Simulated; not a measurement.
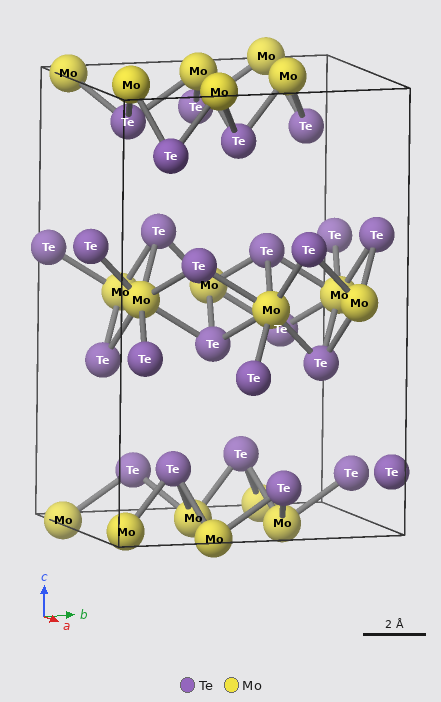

**Figure 1.** The input geometry (ball-and-stick view of the cell of the calculation, seen slightly off an axis). An atom can appear more than once, as a periodic image.

**Run report: Mo12Te23, geometry relaxation (part 1 of 3)**

- system: Mo12Te23 (defect cell, 35 atoms in the cell)
- method: DFT PBE, scalar-relativistic, plane waves, PAW, spin-polarised

The structure derives from a Materials Project entry.

### Input
```yaml
crystal:
  lattice:
    - [-6.34645, 3.494216, 0.0]
    - [-6.346449, -6.988432, 0.0]
    - [-0.549025, 0.0, 14.856159]
  atoms:
    - { symbol: Te, position: [0.053768, 0.526884, 0.901154], spin: 0.5 }
    - { symbol: Te, position: [0.387102, 0.193551, 0.901154], spin: 0.5 }
    - { symbol: Te, position: [0.445938, 0.972969, 0.09855], spin: 0.5 }
    - { symbol: Te, position: [0.779272, 0.639636, 0.09855], spin: 0.5 }
    - { symbol: Te, position: [0.112604, 0.306302, 0.09855] }
    - { symbol: Te, position: [0.22703, 0.863515, 0.861752] }
    - { symbol: Te, position: [0.560364, 0.530182, 0.861752] }
    - { symbol: Te, position: [0.893698, 0.196849, 0.861752] }
    - { symbol: Te, position: [0.939302, 0.969651, 0.137923] }
    - { symbol: Te, position: [0.272636, 0.636318, 0.137923] }
    - { symbol: Te, position: [0.605968, 0.302984, 0.137923] }
    - { symbol: Te, position: [0.878306, 0.689153, 0.638274] }
    - { symbol: Te, position: [0.21164, 0.35582, 0.638274] }
    - { symbol: Te, position: [0.544974, 0.022487, 0.638274] }
    - { symbol: Te, position: [0.621864, 0.810932, 0.362063] }
    - { symbol: Te, position: [0.955196, 0.477598, 0.362063] }
    - { symbol: Te, position: [0.28853, 0.144265, 0.362063] }
    - { symbol: Te, position: [0.375826, 0.687913, 0.598924] }
    - { symbol: Te, position: [0.70916, 0.35458, 0.598924] }
    - { symbol: Te, position: [0.042492, 0.021246, 0.598924] }
    - { symbol: Te, position: [0.124608, 0.812304, 0.401392] }
    - { symbol: Te, position: [0.457942, 0.478971, 0.401392] }
    - { symbol: Te, position: [0.791276, 0.145638, 0.401392] }
    - { symbol: Mo, position: [0.4569881927, 0.7290066256, 0.9936154943], spin: 0.5 }
    - { symbol: Mo, position: [0.78733, 0.393665, 0.99309] }
    - { symbol: Mo, position: [0.120664, 0.060332, 0.99309] }
    - { symbol: Mo, position: [0.042986861, 0.7732847359, 0.0066242217], spin: 0.5 }
    - { symbol: Mo, position: [0.379006, 0.439503, 0.006532] }
    - { symbol: Mo, position: [0.7099859137, 0.1081089582, 0.0104485767], spin: 0.5 }
    - { symbol: Mo, position: [0.380144, 0.940072, 0.49352] }
    - { symbol: Mo, position: [0.713476, 0.606738, 0.49352] }
    - { symbol: Mo, position: [0.04681, 0.273405, 0.49352] }
    - { symbol: Mo, position: [0.786876, 0.893438, 0.506827] }
    - { symbol: Mo, position: [0.12021, 0.560105, 0.506827] }
    - { symbol: Mo, position: [0.453542, 0.226771, 0.506827] }
magnetization:
  spin_polarized: true
basis:
  ecutwfc: 420
  fft_grid_basis: typed
kpoints:
  mp_grid: { grid: [2, 1, 1] }
hamiltonian:
  xc: pbe
  pseudopotentials: { kind: paw }
scf:
  occupations: { method: gaussian, width: 0.05 }
output:
  forces: true
  stress: false
  eigenvalues: false
  bader: false
  write_density: false
  volumetric_format: npy
  populations: true
relax:
  adjacent_minimum: "off"
  max_steps: 30
  f_tol: 0.05
```

Hardware: 8 threads of Arm Neoverse V2, 24 GiB of memory available, shared host.

Launched with:
```bash
dft run input.yaml --threads 8 --pin off --max-ram 16384MiB --backend cpu --events-out ev --progress --plain --runs-dir out
```

### Log
```
settings of this run that can trade accuracy for cost: output.eigenvalues: false. Do not mix this run's numbers with those of runs without the same settings; the input reference describes each key
Engine: dft, aarch64-unknown-linux-gnu
Pseudopotentials: kind: paw
Pseudopotential: Te, paw, valence charge 16, recommended cutoff 420 eV (normal), Te.paw
Pseudopotential: Mo, paw, valence charge 14, recommended cutoff 420 eV (normal), Mo.paw
Functional definition: PBE
  parameter kappa = 0.804
  parameter beta = 0.06672455060314922
  exchange = pbe_x(kappa = kappa, mu = beta*pi^2/3)
  correlation = pbe_c(beta = beta)
Crystal: 35 atoms, lattice volume = 988.345 Å³
Basis set: ecut = 420 eV, 19287 PW (Γ), exchange–correlation on 100×128×200 points (8 copies of the dense FFT grid, shifted against one another)
Bands: 324, of which v1, the nominal top of the filled ones, is band 268 counted from 1 (267 counted from 0)
Symmetry: 1 space group operations
Space group: P1 (ITA 1), of the structure as read, at distance tolerance 1.0e-4 Å
Magnetic group: BNS 1.1 (UNI 1), of the structure as read, at distance tolerance 1.0e-4 Å
k-points: 2
Non-local potential: Te, projectors of the file, l = 0: 2, l = 1: 2, l = 2: 2, l = 3: 2
Non-local potential: Mo, projectors of the file, l = 0: 3, l = 1: 2, l = 2: 2, l = 3: 1
PAW form: soft (Blöchl's): semilocal exchange-correlation on the pseudo side does not see the compensation charge
PAW one-centre angular grid: Te, 590 points (default); XC on 64 Gauss nodes
PAW one-centre angular grid: Mo, 590 points (default); XC on 64 Gauss nodes
Starting moments: Σ|m| = 3.5 μB on 7 of 35 sites
Initial wavefunctions: pseudopotential atomic-orbital guess
Functional: x = pbe(κ = 0.804, μ = 0.2195149727645171), c = pbe(β = 0.06672455060314922)
SCF iter   1: F=—  HF=-220026.433848 eV  |F-HF|=—  |Δ(HF+E_count)|=         —  Δρ=2.37e-2 (↑2.37e-2 ↓2.27e-2)  dr2=2.64e1  dr2_m=9.94e-2  M=0.993 μB ∫|m|=1.814 μB  β_m=0.30  ethr=3.10e-3  ⟨swp⟩=6.0  Hψ=4643  notcnv=0  defer=22
Mixer restart at iter 1: flushing history
preconditioner: auto → Resta (q_TF=auto, 2.464 Å⁻¹)  ε∞=6.5  [insulator: Δε(μ)=0.174 eV  Ē_g=7.304 eV  σ=0.050 eV  W_gap=0.99  n_scr=248 (ndim 8)  ℏωp=17.1 eV  f_vac=0.076  D(μ)=0.55/eV (n_scr^D=0)  ε∞_Penn≈6.5]
spin=Collinear: Resta preconditioning applied to the charge; magnetization (m = ρ↑ − ρ↓) channel mixes plain (no charge-response kernel on spin).
SCF iter   2: F=—  HF=-220021.934445 eV  |F-HF|=—  |Δ(HF+E_count)|=    4.50e0  Δρ=1.46e-2 (↑1.46e-2 ↓1.40e-2)  dr2=1.18e1  dr2_m=5.39e-2  M=0.970 μB ∫|m|=1.693 μB  β_m=0.48  ethr=3.10e-3  ⟨swp⟩=2.0  Hψ=1609  notcnv=0  defer=198
SCF iter   3: F=—  HF=-220019.244330 eV  |F-HF|=—  |Δ(HF+E_count)|=    2.69e0  Δρ=6.72e-3 (↑6.55e-3 ↓6.72e-3)  dr2=2.18e0  dr2_m=1.17e-2  M=0.864 μB ∫|m|=1.409 μB  β_m=0.55  ethr=2.21e-3  ⟨swp⟩=2.0  Hψ=1648  notcnv=0  defer=198
SCF iter   4: F=—  HF=-220018.912875 eV  |F-HF|=—  |Δ(HF+E_count)|=   3.31e-1  Δρ=2.33e-3 (↑2.33e-3 ↓2.13e-3)  dr2=5.02e-1  dr2_m=2.44e-3  M=0.779 μB ∫|m|=1.212 μB  β_m=0.58  ethr=4.07e-4  ⟨swp⟩=2.2  Hψ=1942  notcnv=0  defer=198
SCF iter   5: F=—  HF=-220018.912506 eV  |F-HF|=—  |Δ(HF+E_count)|=   3.68e-4  Δρ=1.83e-3 (↑1.61e-3 ↓1.83e-3)  dr2=3.71e-1  dr2_m=1.20e-3  M=0.731 μB ∫|m|=1.115 μB  β_m=0.52  ethr=9.37e-5  ⟨swp⟩=3.2  Hψ=2197  notcnv=0  defer=195
SCF iter   6: F=—  HF=-220018.893463 eV  |F-HF|=—  |Δ(HF+E_count)|=   1.90e-2  Δρ=6.97e-4 (↑6.29e-4 ↓6.97e-4)  dr2=4.16e-2  dr2_m=7.24e-4  M=0.751 μB ∫|m|=1.080 μB  β_m=0.69  ethr=6.93e-5  ⟨swp⟩=2.0  Hψ=1336  notcnv=0  defer=195
SCF iter   7: F=—  HF=-220018.904580 eV  |F-HF|=—  |Δ(HF+E_count)|=         —  Δρ=8.55e-4 (↑8.55e-4 ↓8.37e-4)  dr2=6.48e-2  dr2_m=1.70e-3  M=0.681 μB ∫|m|=0.927 μB  β_m=0.69  ethr=7.75e-6  ⟨swp⟩=2.0  Hψ=1734  notcnv=0  defer=195
SCF iter   8: F=—  HF=-220018.905115 eV  |F-HF|=—  |Δ(HF+E_count)|=   5.35e-4  Δρ=3.86e-4 (↑3.24e-4 ↓3.86e-4)  dr2=9.42e-3  dr2_m=3.31e-4  M=0.669 μB ∫|m|=0.868 μB  β_m=0.66  ethr=7.75e-6  ⟨swp⟩=2.0  Hψ=1711  notcnv=0  defer=195
SCF iter   9: F=—  HF=-220018.905040 eV  |F-HF|=—  |Δ(HF+E_count)|=   7.51e-5  Δρ=1.78e-4 (↑1.73e-4 ↓1.78e-4)  dr2=1.04e-3  dr2_m=1.92e-4  M=0.650 μB ∫|m|=0.839 μB  β_m=0.83  ethr=1.76e-6  ⟨swp⟩=2.0  Hψ=1424  notcnv=0  defer=195
SCF iter  10: F=—  HF=-220018.906104 eV  |F-HF|=—  |Δ(HF+E_count)|=   1.06e-3  Δρ=1.93e-4 (↑1.76e-4 ↓1.93e-4)  dr2=3.11e-3  dr2_m=8.31e-5  M=0.616 μB ∫|m|=0.787 μB  β_m=0.83  ethr=1.94e-7  ⟨swp⟩=2.0  Hψ=1847  notcnv=0  defer=195
SCF iter  11: F=—  HF=-220018.906116 eV  |F-HF|=—  |Δ(HF+E_count)|=   1.22e-5  Δρ=9.44e-5 (↑7.83e-5 ↓9.44e-5)  dr2=1.91e-4  dr2_m=5.29e-5  M=0.596 μB ∫|m|=0.758 μB  β_m=0.83  ethr=1.94e-7  ⟨swp⟩=2.0  Hψ=1669  notcnv=0  defer=195
SCF iter  12: F=—  HF=-220018.906241 eV  |F-HF|=—  |Δ(HF+E_count)|=   1.25e-4  Δρ=6.26e-5 (↑6.26e-5 ↓6.17e-5)  dr2=7.98e-5  dr2_m=2.85e-5  M=0.573 μB ∫|m|=0.726 μB  β_m=0.92  ethr=3.56e-8  ⟨swp⟩=2.8  Hψ=2339  notcnv=0  defer=195
SCF iter  13: F=—  HF=-220018.906321 eV  |F-HF|=—  |Δ(HF+E_count)|=   8.02e-5  Δρ=6.82e-5 (↑6.27e-5 ↓6.82e-5)  dr2=2.12e-4  dr2_m=2.34e-5  M=0.551 μB ∫|m|=0.698 μB  β_m=0.95  ethr=1.49e-8  ⟨swp⟩=2.8  Hψ=2332  notcnv=0  defer=195
SCF iter  14: F=—  HF=-220018.906415 eV  |F-HF|=—  |Δ(HF+E_count)|=   9.34e-5  Δρ=5.93e-5 (↑5.93e-5 ↓5.91e-5)  dr2=2.02e-4  dr2_m=1.89e-5  M=0.514 μB ∫|m|=0.653 μB  β_m=0.85  ethr=1.49e-8  ⟨swp⟩=3.0  Hψ=2364  notcnv=0  defer=195
SCF iter  15: F=—  HF=-220018.906493 eV  |F-HF|=—  |Δ(HF+E_count)|=   7.81e-5  Δρ=5.69e-5 (↑4.49e-5 ↓5.69e-5)  dr2=1.80e-4  dr2_m=1.43e-5  M=0.473 μB ∫|m|=0.601 μB  β_m=0.78  ethr=1.49e-8  ⟨swp⟩=3.0  Hψ=2424  notcnv=0  defer=195
SCF iter  16: F=—  HF=-220018.906553 eV  |F-HF|=—  |Δ(HF+E_count)|=   5.97e-5  Δρ=5.36e-5 (↑5.36e-5 ↓3.62e-5)  dr2=1.22e-4  dr2_m=1.15e-5  M=0.430 μB ∫|m|=0.549 μB  β_m=0.24  ethr=1.49e-8  ⟨swp⟩=3.0  Hψ=2416  notcnv=0  defer=195
SCF iter  17: F=—  HF=-220018.906583 eV  |F-HF|=—  |Δ(HF+E_count)|=   3.07e-5  Δρ=3.89e-5 (↑3.89e-5 ↓3.45e-5)  dr2=2.26e-5  dr2_m=1.03e-5  M=0.409 μB ∫|m|=0.522 μB  β_m=0.56  ethr=1.49e-8  ⟨swp⟩=2.2  Hψ=2327  notcnv=0  defer=195
SCF iter  18: F=—  HF=-220018.906645 eV  |F-HF|=—  |Δ(HF+E_count)|=   6.16e-5  Δρ=3.63e-5 (↑3.63e-5 ↓2.92e-5)  dr2=1.41e-5  dr2_m=8.60e-6  M=0.368 μB ∫|m|=0.472 μB  β_m=0.78  ethr=4.22e-9  ⟨swp⟩=3.0  Hψ=2570  notcnv=0  defer=195
SCF iter  19: F=—  HF=-220018.906701 eV  |F-HF|=—  |Δ(HF+E_count)|=   5.58e-5  Δρ=3.13e-5 (↑3.13e-5 ↓3.02e-5)  dr2=1.40e-5  dr2_m=7.46e-6  M=0.335 μB ∫|m|=0.431 μB  β_m=0.25  ethr=2.63e-9  ⟨swp⟩=3.2  Hψ=2604  notcnv=0  defer=195
SCF iter  20: F=—  HF=-220018.906729 eV  |F-HF|=—  |Δ(HF+E_count)|=   2.83e-5  Δρ=2.91e-5 (↑2.91e-5 ↓2.69e-5)  dr2=6.20e-6  dr2_m=6.67e-6  M=0.312 μB ∫|m|=0.402 μB  β_m=0.94  ethr=2.62e-9  ⟨swp⟩=3.0  Hψ=2451  notcnv=0  defer=195
SCF iter  21: F=—  HF=-220018.906819 eV  |F-HF|=—  |Δ(HF+E_count)|=   9.04e-5  Δρ=2.50e-5 (↑2.50e-5 ↓2.32e-5)  dr2=6.80e-6  dr2_m=4.80e-6  M=0.249 μB ∫|m|=0.323 μB  β_m=0.35  ethr=1.16e-9  ⟨swp⟩=4.0  Hψ=3456  notcnv=0  defer=195
SCF iter  22: F=—  HF=-220018.906875 eV  |F-HF|=—  |Δ(HF+E_count)|=   5.52e-5  Δρ=2.03e-5 (↑2.03e-5 ↓1.98e-5)  dr2=3.40e-6  dr2_m=3.31e-6  M=0.201 μB ∫|m|=0.262 μB  β_m=0.99  ethr=1.16e-9  ⟨swp⟩=4.0  Hψ=3389  notcnv=0  defer=195
SCF iter  23: F=—  HF=-220018.906934 eV  |F-HF|=—  |Δ(HF+E_count)|=   5.98e-5  Δρ=1.67e-5 (↑1.40e-5 ↓1.67e-5)  dr2=1.05e-5  dr2_m=1.00e-6  M=0.142 μB ∫|m|=0.186 μB  β_m=0.99  ethr=6.34e-10  ⟨swp⟩=1.0  Hψ=4855  notcnv=0
SCF iter  24: F=—  HF=-220018.906980 eV  |F-HF|=—  |Δ(HF+E_count)|=   4.56e-5  Δρ=2.79e-5 (↑2.17e-5 ↓2.79e-5)  dr2=5.76e-5  dr2_m=5.08e-7  M=0.078 μB ∫|m|=0.103 μB  β_m=1.00  ethr=6.34e-10  ⟨swp⟩=5.0  Hψ=3847  notcnv=0  recentre
SCF iter  25: F=-220018.906965 eV  HF=-220018.906975 eV  |F-HF|=9.96e-6  |Δ(HF+E_count)|=   4.72e-6  Δρ=1.13e-5 (↑1.07e-5 ↓1.13e-5)  dr2=1.17e-5  dr2_m=3.20e-7  M=0.078 μB ∫|m|=0.103 μB  ethr=6.34e-10  ⟨swp⟩=3.0  Hψ=2803  notcnv=0
SCF 1 converged in 25 iterations: F = -220018.906965 eV  dr2 = 1.17e-5
  greatest PAW one-centre occupation: 0.998 electrons in one spin orbital (limit 2), on the Mo atom at site 23 (counted from 0), in its partial waves of l = 0
relax step   1: F+E_penalty+E_count = -220018.90696523 eV  Δ(F+E_penalty+E_count) = +0.000e0 eV  max|allowed force component| = 1.452e0 eV/Å  Δτ_max = 0.0000 Å  (25 SCF iters, dr2 threshold 6.25e-5 eV, accepted)
Initial density: handed on by an earlier stage of this run
Starting moments: Σ|m| = 3.5 μB on 7 of 35 sites; this step starts from the density that it was given
Initial wavefunctions: those handed on with the density
iter 1 solved again at ethr=6.51e-5 eV; its pass at ethr=3.10e-3 eV (dr2=3.49e-1 eV) is discarded
SCF iter   1: F=—  HF=-220019.228151 eV  |F-HF|=—  |Δ(HF+E_count)|=         —  Δρ=3.87e-3 (↑3.87e-3 ↓3.56e-3)  dr2=3.39e-1  dr2_m=2.79e-2  M=0.007 μB ∫|m|=0.087 μB  β_m=0.30  ethr=6.51e-5  ⟨swp⟩=1.8  Hψ=3887  notcnv=0  defer=194
preconditioner: auto → Resta (q_TF=auto, 2.464 Å⁻¹)  ε∞=7.0  [insulator: Δε(μ)=0.126 eV  Ē_g=6.988 eV  σ=0.050 eV  W_gap=0.92  n_scr=248 (ndim 8)  ℏωp=17.1 eV  f_vac=0.093  D(μ)=4.30/eV (n_scr^D=10)  ε∞_Penn≈7.0]
spin=Collinear: Resta preconditioning applied to the charge; magnetization (m = ρ↑ − ρ↓) channel mixes plain (no charge-response kernel on spin).
SCF iter   2: F=—  HF=-220019.207056 eV  |F-HF|=—  |Δ(HF+E_count)|=   2.11e-2  Δρ=2.76e-3 (↑2.76e-3 ↓2.56e-3)  dr2=1.30e-1  dr2_m=1.45e-2  M=0.006 μB ∫|m|=0.069 μB  β_m=0.53  ethr=6.33e-5  ⟨swp⟩=1.8  Hψ=1308  notcnv=0  defer=194
SCF iter   3: F=—  HF=-220019.208856 eV  |F-HF|=—  |Δ(HF+E_count)|=   1.80e-3  Δρ=1.36e-3 (↑1.36e-3 ↓1.34e-3)  dr2=1.02e-1  dr2_m=2.36e-3  M=0.005 μB ∫|m|=0.036 μB  β_m=0.55  ethr=2.42e-5  ⟨swp⟩=2.0  Hψ=1862  notcnv=0  defer=194
SCF iter   4: F=—  HF=-220019.211169 eV  |F-HF|=—  |Δ(HF+E_count)|=   2.31e-3  Δρ=3.57e-4 (↑3.57e-4 ↓3.44e-4)  dr2=1.15e-2  dr2_m=3.79e-5  M=0.003 μB ∫|m|=0.015 μB  β_m=0.68  ethr=1.91e-5  ⟨swp⟩=2.0  Hψ=1471  notcnv=0  defer=194
SCF iter   5: F=—  HF=-220019.214853 eV  |F-HF|=—  |Δ(HF+E_count)|=   3.68e-3  Δρ=2.36e-4 (↑2.36e-4 ↓2.36e-4)  dr2=7.02e-3  dr2_m=4.24e-6  M=0.002 μB ∫|m|=0.010 μB  β_m=0.72  ethr=2.15e-6  ⟨swp⟩=2.0  Hψ=1765  notcnv=0  defer=194
SCF iter   6: F=—  HF=-220019.215083 eV  |F-HF|=—  |Δ(HF+E_count)|=   2.30e-4  Δρ=1.21e-4 (↑1.21e-4 ↓1.19e-4)  dr2=1.73e-3  dr2_m=1.03e-6  M=0.001 μB ∫|m|=0.005 μB  β_m=0.71  ethr=1.31e-6  ⟨swp⟩=2.0  Hψ=1622  notcnv=0  defer=194
SCF iter   7: F=—  HF=-220019.214840 eV  |F-HF|=—  |Δ(HF+E_count)|=   2.42e-4  Δρ=9.82e-5 (↑9.77e-5 ↓9.82e-5)  dr2=1.20e-3  dr2_m=2.16e-7  M=0.001 μB ∫|m|=0.002 μB  β_m=0.59  ethr=3.22e-7  ⟨swp⟩=2.0  Hψ=1622  notcnv=0  defer=194
SCF iter   8: F=—  HF=-220019.214792 eV  |F-HF|=—  |Δ(HF+E_count)|=   4.89e-5  Δρ=4.22e-5 (↑4.14e-5 ↓4.22e-5)  dr2=2.29e-4  dr2_m=8.32e-8  M=0.000 μB ∫|m|=0.002 μB  β_m=0.60  ethr=2.25e-7  ⟨swp⟩=1.5  Hψ=1298  notcnv=0  defer=194
SCF iter   9: F=—  HF=-220019.214833 eV  |F-HF|=—  |Δ(HF+E_count)|=   4.14e-5  Δρ=2.25e-5 (↑2.23e-5 ↓2.25e-5)  dr2=6.30e-5  dr2_m=5.16e-8  M=0.000 μB ∫|m|=0.001 μB  β_m=0.68  ethr=4.27e-8  ⟨swp⟩=2.0  Hψ=1356  notcnv=0  defer=194
SCF iter  10: F=—  HF=-220019.214900 eV  |F-HF|=—  |Δ(HF+E_count)|=   6.69e-5  Δρ=1.15e-5 (↑1.10e-5 ↓1.15e-5)  dr2=1.70e-5  dr2_m=4.01e-8  M=0.000 μB ∫|m|=0.001 μB  β_m=0.84  ethr=1.18e-8  ⟨swp⟩=2.0  Hψ=2330  notcnv=0  defer=194
SCF iter  11: F=-220019.214875 eV  HF=-220019.214919 eV  |F-HF|=4.46e-5  |Δ(HF+E_count)|=   1.93e-5  Δρ=1.82e-5 (↑1.80e-5 ↓1.82e-5)  dr2=5.00e-5  dr2_m=7.96e-9  M=0.000 μB ∫|m|=0.001 μB  ethr=3.18e-9  ⟨swp⟩=1.8  Hψ=3674  notcnv=0
the starting moments were not kept: the SCF closed with an absolute magnetisation of 6.5e-4 μB, where they sum to 3.5 μB in size (7 sites). That is at most 0.1 of that sum. Measured as dr2_m measures the in/out step, that magnetisation stands 1.4e-8 eV from none, at or under the dr2_threshold of 1.0e-4 eV: it is no larger than a step whose dr2_m would equal this threshold.
SCF 2 converged in 11 iterations: F = -220019.214875 eV  dr2 = 5.00e-5
  greatest PAW one-centre occupation: 0.998 electrons in one spin orbital (limit 2), on the Mo atom at site 26 (counted from 0), in its partial waves of l = 0
relax step   2: F+E_penalty+E_count = -220019.21487459 eV  Δ(F+E_penalty+E_count) = -3.079e-1 eV  max|allowed force component| = 1.120e0 eV/Å  Δτ_max = 0.1948 Å  (11 SCF iters, dr2 threshold 1.00e-4 eV, accepted)
[... from here on the SCF iterations and repeated set-up lines of each step are left out, up to the last step ...]
SCF 3 converged in 10 iterations: F = -220019.348327 eV  dr2 = 6.31e-5
relax step   3: F+E_penalty+E_count = -220019.34832707 eV  Δ(F+E_penalty+E_count) = -1.335e-1 eV  max|allowed force component| = 2.133e-1 eV/Å  Δτ_max = 0.0863 Å  (10 SCF iters, dr2 threshold 7.84e-5 eV, accepted)
SCF 4 converged in 15 iterations: F = -220019.168406 eV  dr2 = 1.40e-7
relax step   4: F+E_penalty+E_count = -220019.16840641 eV  Δ(F+E_penalty+E_count) = +1.799e-1 eV  max|allowed force component| = 7.965e-1 eV/Å  Δτ_max = 0.1128 Å  (15 SCF iters, dr2 threshold 2.84e-6 eV, rejected (line search))
SCF 5 converged in 18 iterations: F = -220019.360032 eV  dr2 = 3.58e-8
relax step   5: F+E_penalty+E_count = -220019.36003167 eV  Δ(F+E_penalty+E_count) = -1.170e-2 eV  max|allowed force component| = 9.497e-2 eV/Å  Δτ_max = 0.0439 Å  (18 SCF iters, accepted)
SCF 6 converged in 16 iterations: F = -220019.358136 eV  dr2 = 1.07e-8
relax step   6: F+E_penalty+E_count = -220019.35813621 eV  Δ(F+E_penalty+E_count) = +1.895e-3 eV  max|allowed force component| = 1.622e-1 eV/Å  Δτ_max = 0.0323 Å  (16 SCF iters, rejected (line search))
```

The run behind this (35 atoms in its input) took 3 min on 8 threads of Arm Neoverse V2. The machine was shared with other jobs. The program was a development build.
